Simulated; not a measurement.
# Charge states of Te_Cl in ZnCl₂

Te on a Cl site (Te_Cl) in ZnCl₂ (I4̄2d), in a supercell of 72 atoms. The energies are PBEsol results of an electronic-structure code. Formation energies are given with chemical potentials of the pure elements. For Cl that is the Cl-rich limit. Other conditions shift all charge states alike, by an amount that depends on the compounds of Te too. The solid line is the lowest formation energy, dotted lines continue each charge state, and the slope is the charge.

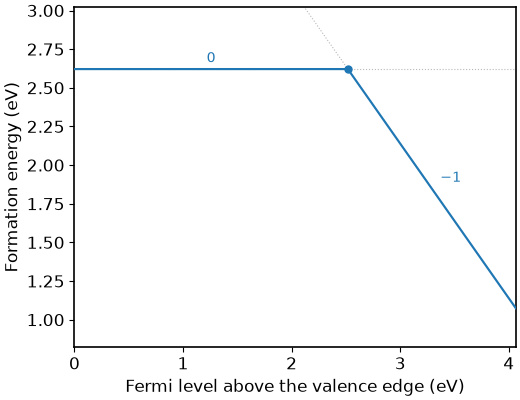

**Which charge state is the lowest with the Fermi level 1.6 eV above the valence edge, and what does the defect cost there?** 0, at 2.62 eV.

**Where is the level ε(0/−1)?** 2.52 eV above the valence edge, which is 1.55 eV below the conduction edge.

**Does it act as a donor or an acceptor when the Fermi level is in the middle of the gap?** Neither: it is neutral there.

Charge states from 0 to −1 were run. The corrections for finite cell size reach 0.18 eV. PBEsol gives a gap of 4.07 eV, probably less than the measured one, and it can misplace deep levels by an eV or more. The chemical potential of Te is that of the pure element; where a compound with the host's elements holds it more firmly, the true limit is lower, which raises all these energies alike and leaves the levels alone. Whether ZnCl₂ takes this structure at room conditions isn't tested here.

Unless a measurement is named, the values are calculated.

Measured cost of this study's runs, whether or not they are used above, all on 4 threads of Arm Neoverse V2, shared host:

| run | level | formula | atoms | charge | k-mesh | cutoff | wall time |
| --- | --- | --- | --- | --- | --- | --- | --- |
| cell relaxation | PBEsol | ZnCl2 | 6 | 0 | 7×7×7 | 420 eV | 15 s |
| DFPT phonons | PBEsol | ZnCl2 | 6 | 0 | 6×6×6 | 420 eV | 3.3 min |
| relaxation of atoms | PBEsol | Zn24TeCl47 | 72 | -1 | 1×1×1 | 420 eV | 5.2 min |
| relaxation of atoms | PBEsol, spin-polarised | Zn24TeCl47 | 72 | 0 | 1×1×1 | 420 eV | 10 min |
| relaxation of atoms | PBEsol | ZnCl2 | 18 | 0 | 2×2×1 | 420 eV | 11 s |
| SCF, from a saved state | PBEsol | Zn24TeCl47 | 72 | -1 | 1×1×1 | 420 eV | 48 s |
| SCF and fields at the nuclei, from a saved state | PBEsol, spin-polarised | Zn24TeCl47 | 72 | 0 | 1×1×1 | 420 eV | 1.8 min |
| SCF and bands | PBEsol | ZnCl2 | 18 | 0 | 2×2×1 | 420 eV | 4.3 min |
| place-levels (post-processing) | PBEsol | Zn24TeCl47 | 72 | 0 | – | – | 0.14 s |

Each time is that of one step. Some steps read the files of earlier runs, which need not all be listed here.
